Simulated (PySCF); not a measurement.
# CsCl at other levels of theory

Aim: see what other levels and later steps give for CsCl.

Program: PySCF 2.14.0. Level of theory: method and basis as typed in the scripts. These are calculated values, not measurements.

2 further runs of the same task are left out: 2 that didn't finish.

### 1 The starting structure

CsCl: 2 atoms, charge 0, spin multiplicity 1.

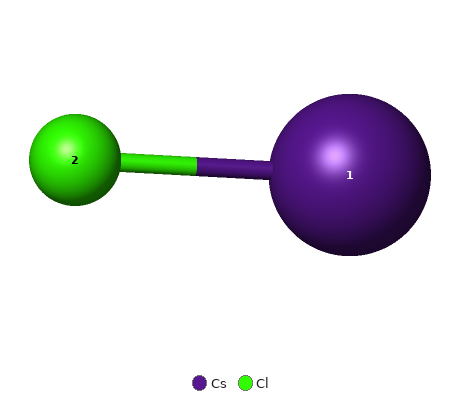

Start geometry, drawn with caesium purple, chlorine green; atoms are numbered from 1 in the order of the file.

### 2 Base script

input.py

```python
from pyscf import gto, scf
from pyscf.hessian import thermo

mol = gto.M(
    atom='Cs 0 0 0; Cl 0 0 2.953',
    basis='jorge-dzp-dkh',
    charge=0,
    spin=0,
    verbose=4,
)
mf = scf.RHF(mol)
mf = mf.sfx2c1e()
mf.kernel()
hess = mf.Hessian().kernel()
print('wavenumber (cm^-1) =', thermo.harmonic_analysis(mol, hess)['freq_wavenumber'].round(1))
mf.dip_moment()
print('orbital energies (hartree):', mf.mo_energy[..., max(0, mol.nelec[1]-3):mol.nelec[0]+3].round(4))
```

Command:

```bash
$ OMP_NUM_THREADS=1 python input.py
```

What it wrote, cut to the lines that bear on the results:

```text
[lines on the frontier levels of each cycle are left out]
PySCF version 2.14.0

[INPUT] verbose = 4
[INPUT] num. atoms = 2
[INPUT] num. electrons = 72
[INPUT] charge = 0
[INPUT] spin (= nelec alpha-beta = 2S) = 0
[INPUT] symmetry False subgroup None
[INPUT] Mole.unit = angstrom
[INPUT] Symbol           X                Y                Z      unit          X                Y                Z       unit  Magmom
[INPUT]  1 Cs     0.000000000000   0.000000000000   0.000000000000 AA    0.000000000000   0.000000000000   0.000000000000 Bohr   0.0
[INPUT]  2 Cl     0.000000000000   0.000000000000   2.953000000000 AA    0.000000000000   0.000000000000   5.580361245841 Bohr   0.0

nuclear repulsion = 167.551876806705
number of shells = 29
number of NR pGTOs = 149
number of NR cGTOs = 65
basis = jorge-dzp-dkh
ecp = {}

******** <class 'pyscf.x2c.sfx2c1e.sfX2C1eRHF'> ********
method = sfX2C1eRHF
initial guess = minao
damping factor = 0
level_shift factor = 0
DIIS = <class 'pyscf.scf.diis.CDIIS'>
diis_start_cycle = 1
diis_space = 8
diis_damp = 0
SCF conv_tol = 1e-09
SCF conv_tol_grad = None
SCF max_cycles = 50
direct_scf = True
direct_scf_tol = 1e-13

******** <class 'pyscf.x2c.sfx2c1e.SpinFreeX2CHelper'> ********
approx = 1e
xuncontract = 1
Set gradient conv threshold to 3.16228e-05
Initial guess from minao.
init E= -8240.96124874642
cycle= 1 E= -8241.96247413495  delta_E=   -1  |g|= 0.341  |ddm|= 1.43
cycle= 2 E= -8241.99225048461  delta_E= -0.0298  |g|= 0.145  |ddm|= 0.656
cycle= 3 E= -8241.99586201052  delta_E= -0.00361  |g|= 0.00738  |ddm|= 0.129
cycle= 4 E= -8241.99588018395  delta_E= -1.82e-05  |g|= 0.00149  |ddm|= 0.0195
cycle= 5 E= -8241.99588176973  delta_E= -1.59e-06  |g|= 0.000313  |ddm|= 0.00675
cycle= 6 E= -8241.99588186954  delta_E= -9.98e-08  |g|= 7.15e-05  |ddm|= 0.00153
cycle= 7 E= -8241.99588187578  delta_E= -6.23e-09  |g|= 1.81e-05  |ddm|= 0.000276
cycle= 8 E= -8241.99588187643  delta_E= -6.57e-10  |g|= 3.52e-06  |ddm|= 9.31e-05
Extra cycle  E= -8241.99588187645  delta_E= -1.82e-11  |g|= 1.44e-06  |ddm|= 1.1e-05
converged SCF energy = -8241.99588187645
wavenumber (cm^-1) = [249.7]
Dipole moment(X, Y, Z, Debye): -0.00000, -0.00000, -13.11201
orbital energies (hartree): [-0.3089 -0.3068 -0.3068 -0.014   0.0288  0.0288]
```

Run time: 33 s. Hardware: 1 thread of Intel Xeon Platinum 8559C, shared host; peak memory 0.23 GiB.

Base result: E(SCF) = -8241.995882 Eh, 8 cycles, μ = 13.11 D, wavenumbers 250 cm⁻¹.

The bond length is a typed value, not an optimised one, so the wavenumber is not that of the minimum.

### 3 TDA

Run 1 changes step after the SCF: frequency → tda; number of roots: none → 3.

input.py

```python
from pyscf import gto, scf, tdscf

mol = gto.M(
    atom='Cs 0 0 0; Cl 0 0 2.953',
    basis='jorge-dzp-dkh',
    charge=0,
    spin=0,
    verbose=4,
)
mf = scf.RHF(mol)
mf = mf.sfx2c1e()
mf.kernel()
td = tdscf.TDA(mf)
td.nstates = 3
td.kernel()
td.analyze()
mf.dip_moment()
print('orbital energies (hartree):', mf.mo_energy[..., max(0, mol.nelec[1]-3):mol.nelec[0]+3].round(4))
```

Command:

```bash
$ OMP_NUM_THREADS=1 python input.py
```

What it wrote, cut to the lines that bear on the results:

```text
[lines on the frontier levels of each cycle are left out]
[... 40 set-up lines left out, the same as in an earlier log ...]
init E= -8240.96124874642
cycle= 1 E= -8241.96247413495  delta_E=   -1  |g|= 0.341  |ddm|= 1.43
cycle= 2 E= -8241.99225048461  delta_E= -0.0298  |g|= 0.145  |ddm|= 0.656
cycle= 3 E= -8241.99586201052  delta_E= -0.00361  |g|= 0.00738  |ddm|= 0.129
cycle= 4 E= -8241.99588018395  delta_E= -1.82e-05  |g|= 0.00149  |ddm|= 0.0195
cycle= 5 E= -8241.99588176973  delta_E= -1.59e-06  |g|= 0.000313  |ddm|= 0.00675
cycle= 6 E= -8241.99588186954  delta_E= -9.98e-08  |g|= 7.15e-05  |ddm|= 0.00153
cycle= 7 E= -8241.99588187578  delta_E= -6.23e-09  |g|= 1.81e-05  |ddm|= 0.000276
cycle= 8 E= -8241.99588187643  delta_E= -6.57e-10  |g|= 3.52e-06  |ddm|= 9.31e-05
Extra cycle  E= -8241.99588187645  delta_E= -1.82e-11  |g|= 1.44e-06  |ddm|= 1.1e-05
converged SCF energy = -8241.99588187645

******** <class 'pyscf.tdscf.rhf.TDA'> for <class 'pyscf.x2c.sfx2c1e.sfX2C1eRHF'> ********
nstates = 3 singlet
deg_eia_thresh = 1.000e-03
wfnsym = None
conv_tol = 1e-05
eigh lindep = 1e-12
eigh level_shift = 0
eigh max_cycle = 100

Excitation energies (eV)
[5.06760862 5.06760862 5.15806012]

** Singlet excitation energies and oscillator strengths **
Excited State   1:      5.06761 eV    244.66 nm  f=0.0284
      36 -> 37        0.61044
      36 -> 41        0.35446
Excited State   2:      5.06761 eV    244.66 nm  f=0.0284
      35 -> 37       -0.61044
      35 -> 41       -0.35446
Excited State   3:      5.15806 eV    240.37 nm  f=0.0949
      34 -> 37       -0.61687
      34 -> 41       -0.33884

** Transition electric dipole moments (AU) **
state          X           Y           Z        Dip. S.      Osc.
  1        -0.2270      0.4212     -0.0000      0.2289      0.0284
  2        -0.4212     -0.2270     -0.0000      0.2289      0.0284
  3         0.0000     -0.0000     -0.8665      0.7508      0.0949

** Transition velocity dipole moments (imaginary part, AU) **
state          X           Y           Z        Dip. S.      Osc.
  1        -0.0414      0.0768     -0.0000      0.0076      0.0273
  2        -0.0768     -0.0414     -0.0000      0.0076      0.0273
  3         0.0000     -0.0000     -0.1643      0.0270      0.0950

** Transition magnetic dipole moments (imaginary part, AU) **
state          X           Y           Z
  1         0.4035      0.2175     -0.0000
  2        -0.2175      0.4035      0.0000
  3        -0.0000     -0.0000     -0.0000
Dipole moment(X, Y, Z, Debye): -0.00000, -0.00000, -13.11201
orbital energies (hartree): [-0.3089 -0.3068 -0.3068 -0.014   0.0288  0.0288]
```

Run time: 2.2 s. Hardware: 1 thread of Intel Xeon Platinum 8559C, shared host.

This run: E(SCF) = -8241.995882 Eh (no change), 8 cycles, μ = 13.11 D, excitations 5.07, 5.07, 5.16 eV.

The bond length is a typed value, not an optimised one.

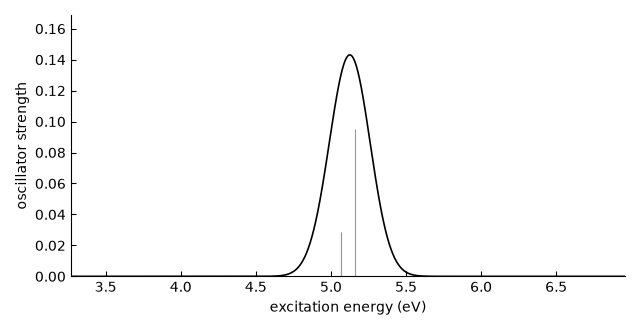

The absorption lines that the run found. Lines are broadened to a width of 0.30 eV (Gaussian).

### 4 Wb97 (RKS)

Run 2 changes functional: none (Hartree–Fock) → wb97; SCF type: RHF → RKS; step after the SCF: frequency → analyze.

input.py

```python
from pyscf import gto, dft

mol = gto.M(
    atom='Cs 0 0 0; Cl 0 0 2.953',
    basis='jorge-dzp-dkh',
    charge=0,
    spin=0,
    verbose=4,
)
mf = dft.RKS(mol, xc='wb97')
mf = mf.sfx2c1e()
mf.kernel()
mf.analyze()
print('orbital energies (hartree):', mf.mo_energy[..., max(0, mol.nelec[1]-3):mol.nelec[0]+3].round(4))
```

Command:

```bash
$ OMP_NUM_THREADS=1 python input.py
```

What it wrote:

```text
[... 20 set-up lines left out, the same as in an earlier log ...]
******** <class 'pyscf.x2c.sfx2c1e.sfX2C1eRKS'> ********
method = sfX2C1eRKS
[... 12 set-up lines left out, the same as in an earlier log ...]
XC library pyscf.dft.libxc version 7.0.0
    S. Lehtola, C. Steigemann, M. J.T. Oliveira, and M. A.L. Marques.,  SoftwareX 7, 1–5 (2018)
XC functionals = wb97
    J.-D. Chai and M. Head-Gordon.,  J. Chem. Phys. 128, 084106 (2008)
radial grids:
    Treutler-Ahlrichs [JCP 102, 346 (1995); DOI:10.1063/1.469408] (M4) radial grids
[... 1 set-up line left out, the same as in an earlier log ...]
becke partition: Becke, JCP 88, 2547 (1988); DOI:10.1063/1.454033
pruning grids: <function nwchem_prune>
grids dens level: 3
symmetrized grids: False
atomic radii adjust function: <function treutler_atomic_radii_adjust>
small_rho_cutoff = 0
[... 6 set-up lines left out, the same as in an earlier log ...]
tot grids = 42592
init E= -8245.51119889853
  HOMO = -0.448260537382646  LUMO = -0.0754080842578508  gap/eV = 10.14583
cycle= 1 E= -8246.44536677928  delta_E= -0.934  |g|= 0.432  |ddm|= 1.42
  HOMO = -0.195921721587935  LUMO = -0.0119419046625318  gap/eV = 5.00635
cycle= 2 E= -8246.4787581477  delta_E= -0.0334  |g|= 0.272  |ddm|= 0.869
  HOMO = -0.282980238927262  LUMO = -0.00947653406279048  gap/eV = 7.44241
cycle= 3 E= -8246.49171049115  delta_E= -0.013  |g|= 0.0151  |ddm|= 0.258
  HOMO = -0.288643527725138  LUMO = -0.00900440736068875  gap/eV = 7.60937
cycle= 4 E= -8246.49174058358  delta_E= -3.01e-05  |g|= 0.00195  |ddm|= 0.0222
  HOMO = -0.288946138610397  LUMO = -0.00893941155317401  gap/eV = 7.61937
cycle= 5 E= -8246.49174272305  delta_E= -2.14e-06  |g|= 0.000478  |ddm|= 0.00792
  HOMO = -0.289091523892965  LUMO = -0.00891096279751458  gap/eV = 7.62410
cycle= 6 E= -8246.49174284249  delta_E= -1.19e-07  |g|= 0.000112  |ddm|= 0.00162
  HOMO = -0.289111959739461  LUMO = -0.00890849976127739  gap/eV = 7.62472
cycle= 7 E= -8246.49174285271  delta_E= -1.02e-08  |g|= 2.92e-05  |ddm|= 0.000425
  HOMO = -0.289110605280809  LUMO = -0.0089059477265776  gap/eV = 7.62476
cycle= 8 E= -8246.49174285428  delta_E= -1.58e-09  |g|= 7.1e-06  |ddm|= 0.000183
  HOMO = -0.289112532884752  LUMO = -0.00890532517123654  gap/eV = 7.62483
cycle= 9 E= -8246.49174285438  delta_E= -1.02e-10  |g|= 1.78e-06  |ddm|= 3.91e-05
  HOMO = -0.289112771803559  LUMO = -0.0089052545900139  gap/eV = 7.62483
Extra cycle  E= -8246.49174285438  delta_E=    0  |g|= 6.93e-07  |ddm|= 5.42e-06
converged SCF energy = -8246.49174285438
**** SCF Summaries ****
Total Energy =                       -8246.491742854384938
Nuclear Repulsion Energy =             167.551876806705053
One-electron Energy =               -11618.827323324543613
Two-electron Energy =                 3204.783703663454617
Two-electron Coulomb Energy =         3428.661200720629495
DFT Exchange-Correlation Energy =     -223.877497057174708
HOMO-LUMO gap [eV] =                     7.624834916603563
**** MO energy ****
MO #1   energy= -1313.37831666008  occ= 2
MO #2   energy= -205.848647914025  occ= 2
MO #3   energy= -185.143898384349  occ= 2
MO #4   energy= -185.143898384338  occ= 2
MO #5   energy= -185.143851922824  occ= 2
MO #6   energy= -101.116147251136  occ= 2
MO #7   energy= -42.9099928990117  occ= 2
MO #8   energy= -36.0909091641171  occ= 2
MO #9   energy= -36.0909091641047  occ= 2
MO #10  energy= -36.0908144701004  occ= 2
MO #11  energy= -26.1444691062047  occ= 2
MO #12  energy= -26.1444691055123  occ= 2
MO #13  energy= -26.1441713114243  occ= 2
MO #14  energy= -26.1441713114095  occ= 2
MO #15  energy= -26.1440772594332  occ= 2
MO #16  energy= -9.28269123783771  occ= 2
MO #17  energy= -8.27194080820007  occ= 2
MO #18  energy= -7.02879595333941  occ= 2
MO #19  energy= -7.02830858429667  occ= 2
MO #20  energy= -7.02830858428926  occ= 2
MO #21  energy= -6.08911549713322  occ= 2
MO #22  energy= -6.08911549707206  occ= 2
MO #23  energy= -6.08760787386102  occ= 2
MO #24  energy= -2.92197066149047  occ= 2
MO #25  energy= -2.92197043051086  occ= 2
MO #26  energy= -2.92011164751521  occ= 2
MO #27  energy= -2.92011164750532  occ= 2
MO #28  energy= -2.91961987019103  occ= 2
MO #29  energy= -1.20712520906906  occ= 2
MO #30  energy= -0.783150989920948 occ= 2
MO #31  energy= -0.664924765077661 occ= 2
MO #32  energy= -0.664924765050042 occ= 2
MO #33  energy= -0.652318058280987 occ= 2
MO #34  energy= -0.291122797006922 occ= 2
MO #35  energy= -0.289112771819442 occ= 2
MO #36  energy= -0.289112771803559 occ= 2
MO #37  energy= -0.0089052545900139 occ= 0
MO #38  energy= 0.035992306659526  occ= 0
MO #39  energy= 0.0359923066870027 occ= 0
MO #40  energy= 0.0616548747801613 occ= 0
MO #41  energy= 0.0765407678028411 occ= 0
MO #42  energy= 0.53207196030547   occ= 0
MO #43  energy= 0.532071960329116  occ= 0
MO #44  energy= 0.586671298753839  occ= 0
MO #45  energy= 0.619211428985589  occ= 0
MO #46  energy= 0.619211428987278  occ= 0
MO #47  energy= 0.643838597951846  occ= 0
MO #48  energy= 0.977093397194799  occ= 0
MO #49  energy= 0.998972514540809  occ= 0
MO #50  energy= 0.998972514545488  occ= 0
MO #51  energy= 1.00310956193574   occ= 0
MO #52  energy= 1.00312527726292   occ= 0
MO #53  energy= 1.04242043696381   occ= 0
MO #54  energy= 2.81401004395622   occ= 0
MO #55  energy= 2.81401004398572   occ= 0
MO #56  energy= 2.8400167022046    occ= 0
MO #57  energy= 9.13183616718129   occ= 0
MO #58  energy= 10.7056963765488   occ= 0
MO #59  energy= 10.7056965339491   occ= 0
MO #60  energy= 10.7073630255147   occ= 0
MO #61  energy= 10.7073630255299   occ= 0
MO #62  energy= 10.715588074477    occ= 0
MO #63  energy= 118.402635420058   occ= 0
MO #64  energy= 841.117275372794   occ= 0
MO #65  energy= 1233.15878731796   occ= 0
 ** Mulliken pop on meta-lowdin orthogonal AOs  **
 ** Mulliken pop  **
pop of  0 Cs 1s           2.00000
pop of  0 Cs 2s           1.99989
pop of  0 Cs 3s           1.99999
pop of  0 Cs 4s           1.99999
pop of  0 Cs 5s           1.99989
pop of  0 Cs 6s           0.06026
pop of  0 Cs 7s           0.00242
pop of  0 Cs 8s           0.00238
pop of  0 Cs 2px          2.00000
pop of  0 Cs 2py          2.00000
pop of  0 Cs 2pz          2.00000
pop of  0 Cs 3px          1.99999
pop of  0 Cs 3py          1.99999
pop of  0 Cs 3pz          1.99997
pop of  0 Cs 4px          1.99988
pop of  0 Cs 4py          1.99988
pop of  0 Cs 4pz          1.99972
pop of  0 Cs 5px          1.99931
pop of  0 Cs 5py          1.99931
pop of  0 Cs 5pz          1.99705
pop of  0 Cs 6px          0.00384
pop of  0 Cs 6py          0.00384
pop of  0 Cs 6pz          0.00148
pop of  0 Cs 7px          0.00086
pop of  0 Cs 7py          0.00086
pop of  0 Cs 7pz          0.00103
pop of  0 Cs 3dxy         1.99998
pop of  0 Cs 3dyz         1.99998
pop of  0 Cs 3dz^2        1.99998
pop of  0 Cs 3dxz         1.99998
pop of  0 Cs 3dx2-y2      1.99998
pop of  0 Cs 4dxy         1.99999
pop of  0 Cs 4dyz         1.99999
pop of  0 Cs 4dz^2        1.99994
pop of  0 Cs 4dxz         1.99999
pop of  0 Cs 4dx2-y2      1.99999
pop of  0 Cs 5dxy         0.00002
pop of  0 Cs 5dyz         0.00003
pop of  0 Cs 5dz^2        0.00003
pop of  0 Cs 5dxz         0.00003
pop of  0 Cs 5dx2-y2      0.00002
pop of  1 Cl 1s           2.00000
pop of  1 Cl 2s           1.99987
pop of  1 Cl 3s           1.96264
pop of  1 Cl 4s           0.00153
pop of  1 Cl 5s           0.00023
pop of  1 Cl 6s           0.00010
pop of  1 Cl 7s           0.00002
pop of  1 Cl 2px          1.99996
pop of  1 Cl 2py          1.99996
pop of  1 Cl 2pz          1.99996
pop of  1 Cl 3px          1.98834
pop of  1 Cl 3py          1.98834
pop of  1 Cl 3pz          1.96294
pop of  1 Cl 4px          0.00728
pop of  1 Cl 4py          0.00728
pop of  1 Cl 4pz          0.00784
pop of  1 Cl 5px          0.00002
pop of  1 Cl 5py          0.00002
pop of  1 Cl 5pz          0.00010
pop of  1 Cl 3dxy         0.00000
pop of  1 Cl 3dyz         0.00054
pop of  1 Cl 3dz^2        0.00076
pop of  1 Cl 3dxz         0.00054
pop of  1 Cl 3dx2-y2      0.00000
 ** Mulliken atomic charges  **
charge of    0Cs =      0.92825
charge of    1Cl =     -0.92825
Dipole moment(X, Y, Z, Debye): -0.00000, -0.00000, -12.96979
orbital energies (hartree): [-0.2911 -0.2891 -0.2891 -0.0089  0.036   0.036 ]
```

Wall time 4.9 s (1 thread of Intel Xeon Platinum 8559C, shared host).

This run: E(SCF) = -8246.491743 Eh, 9 cycles, μ = 12.97 D.

The bond length is a typed value, not an optimised one.

### 5 All runs together

| run | E(SCF) (hartree) | from base (eV) | cycles | gap (eV) | SCF dipole (D) | after the SCF |
| --- | --- | --- | --- | --- | --- | --- |
| base | -8241.995882 | 0 | 8 | 7.97 | 13.11 | highest mode 250 cm⁻¹ |
| TDA | -8241.995882 | 0.0000 | 8 | 7.97 | 13.11 | lowest root found 5.07 eV |
| wb97 (RKS) | -8246.491743 | not comparable | 9 | 7.62 | 12.97 | n/a |

Wall time on 1 thread of Intel Xeon Platinum 8559C, shared host, start-up included: base 33 s; TDA 2.2 s; wb97 (RKS) 4.9 s.

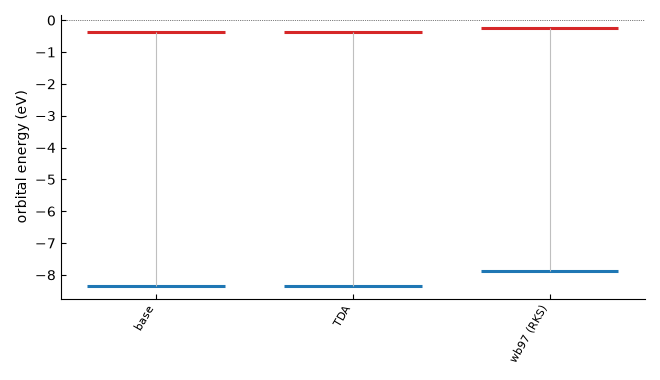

Highest filled (blue) and lowest empty (red) level of each run.

**Reading.** Total energies of different functionals can't be compared with each other; differences within one functional can.
